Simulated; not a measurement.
# Bands of SnO₂ along high-symmetry lines

A slab with the composition SnO₂, 12.9 Å thick, a = 3.187 Å and b = 6.701 Å in the plane. The bands below were calculated with the PBE functional (a plane-wave cutoff of 420 eV and 6 × 4 × 1 k-points). Dots are the computed points. Zero is the top of the valence band.

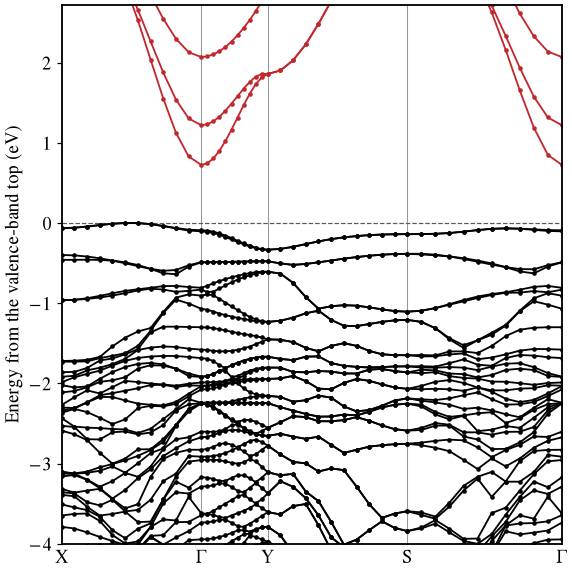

On the lines shown, the highest filled state is between X and Γ (about 45 % of the way from X), the lowest empty one at Γ. The gap between them is 0.72 eV and indirect; the smallest vertical gap is 0.81 eV, at Γ. Spin–orbit coupling is left out.

```
point  highest filled (eV)  lowest empty (eV)  difference (eV)
    X                −0.06               3.74             3.81
    Γ                −0.09               0.72             0.81
    Y                −0.33               1.86             2.19
    S                −0.14               3.89             4.03
```

Some of these levels lie outside the frame of the plot.

The run (SCF and bands, PBE, SnO2, 24 atoms, k-mesh 6×4×1, cutoff 420 eV) took 94 s on 4 threads of AMD EPYC (Zen 3), shared host.
